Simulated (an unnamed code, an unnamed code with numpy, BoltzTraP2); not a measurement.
# Mg2NCl: electron mobility, acoustic against temperature, fitted and tested on a withheld row

System: Mg2NCl, 2 Mg, 1 N and 1 Cl in the cell, space group R-3m. Cell as run: a = 6.228, b = 6.228, c = 6.228 Å, angles 30.6, 30.6, 30.6°, 4 atoms. From the study “What limits the mobility in Mg2NCl”.

Method: DFT PBEsol, scalar-relativistic, plane waves, PAW (unnamed code). Settings shared by all rows: cutoff 420 eV. The relaxation-time mobilities include in-scattering, computed again from the inputs after a first pass without it. The continuum model cannot tell whether a carrier traps itself on a few atoms, as holes do in many halides and oxides. Two models stand side by side: the polaron model dresses the carrier and counts polar modes alone, while the relaxation-time model keeps the bare mass and adds acoustic and impurity scattering, so their mobilities need not agree. Hellwarth's formula also reads low where kT is well under the phonon energy, by about 3kT/2ħω. These are closed-form models on parabolic, isotropic bands, good for trends.

Models at n = N_ionised = 1e16 cm^-3; no intervalley or optical deformation scattering.

Results; the value marked ? is withheld:

| temperature (K) | electron mobility, acoustic (cm²/Vs) |
| --- | --- |
| 100 | 67400 |
| 150 | 36800 |
| 200 | 23900 |
| 300 | 13000 |
| 400 | ? |
| 500 | 6050 |
| 700 | 3650 |

**Question.** Choose a law, fit it, and give the withheld electron mobility, acoustic (temperature = 400 K).

**Law.** Phonon-limited mobilities often follow a power of the temperature over a limited range, a straight line of ln μ against ln T. Only rows from 200 K up are used. In symbols, ln μ = c0 + c1 ln T, with electron mobility, acoustic in cm²/Vs.

**Fit.** Least squares on 4 rows: the means are 5.94195 for ln T and 9.11615 for ln μ; the sums about the means are Sxx = 0.916402 and Sxy = -1.37421. So c1 = Sxy/Sxx = -1.4996 and c0 = 9.11615 − c1 × 5.94195 = 18.027.

| temperature (K) | ln T | ln μ | computed | fit | computed − fit |
| --- | --- | --- | --- | --- | --- |
| 200 | 5.2983 | 10.0816 | 23900 | 23900.9 | -0.9 |
| 300 | 5.7038 | 9.4727 | 13000 | 13011.4 | -11.4 |
| 500 | 6.2146 | 8.7078 | 6050 | 6048.6 | 1.4 |
| 700 | 6.5511 | 8.2025 | 3650 | 3651.8 | -1.8 |

The exponent is c1 = -1.5, so μ goes as T^-1.5 over this range. This recovers the T^(−3/2) law that the deformation-potential formula has built in.

**Prediction.** At temperature = 400 K, ln T = 5.9915, the fit gives ln μ = 9.0421, so the law predicts 8451.9 cm²/Vs. The computed value is 8450 cm²/Vs, 1.9 below the prediction (under 0.1 % of it). The row lies between fitted rows, so this is an interpolation.

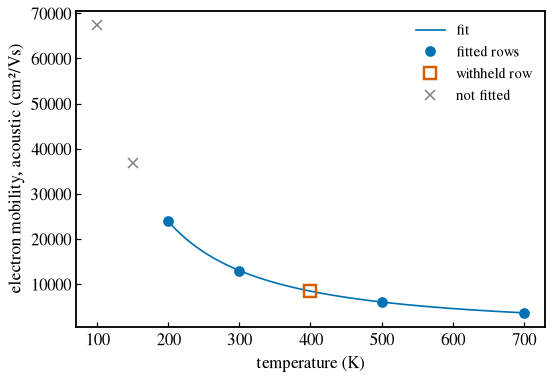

The rows, the fitted law and the withheld row.

Wall times in the study that this comes from, which may hold more runs than are used here (PBEsol, Mg2NCl, 4 atoms), all on 2 threads of Arm Neoverse V2, shared host:

| program | run | k-mesh | cutoff | dense mesh | runs | wall time |
| --- | --- | --- | --- | --- | --- | --- |
| unnamed code | SCF | 6×6×6 | 420 eV | – | 1 | 0.89 s |
| unnamed code | cell relaxation | 9×9×9 | 420 eV | – | 2 | 4.2 to 14 s each |
| unnamed code | SCF, dense-mesh levels and bands, from a saved state | 9×9×9 | 420 eV | 18×18×18 | 1 | 12 s |
| unnamed code | SCF and states at listed k-points, from a saved state | 9×9×9 | 420 eV | – | 1 | 4.8 s |
| BoltzTraP2 | BoltzTraP2 interpolation and integration | – | – | 18×18×18 | 2 | 5.2 to 7.9 s each |
| unnamed code | relaxation of atoms and states at listed k-points | 9×9×9 | 420 eV | – | 6 | 5 to 16 s each |
| unnamed code | SCF | 9×9×9 | 420 eV | – | 2 | 1.8 to 3.8 s each |
| unnamed code | DFPT phonons | 9×9×9 | 420 eV | – | 1 | 3.1 min |
| unnamed code | SCF | 9×9×9 | 1142.9 eV | – | 1 | 10 s |
| unnamed code | SCF, dense-mesh levels and bands, from a saved state | 9×9×9 | 1142.9 eV | 18×18×18 | 1 | 50 s |
| unnamed code | SCF and states at listed k-points, from a saved state | 9×9×9 | 1142.9 eV | – | 1 | 19 s |

[Hosts, paths, dates, database ids (printed as entryN), source tags and the programs' standing remarks are cut or masked in the printed files.]
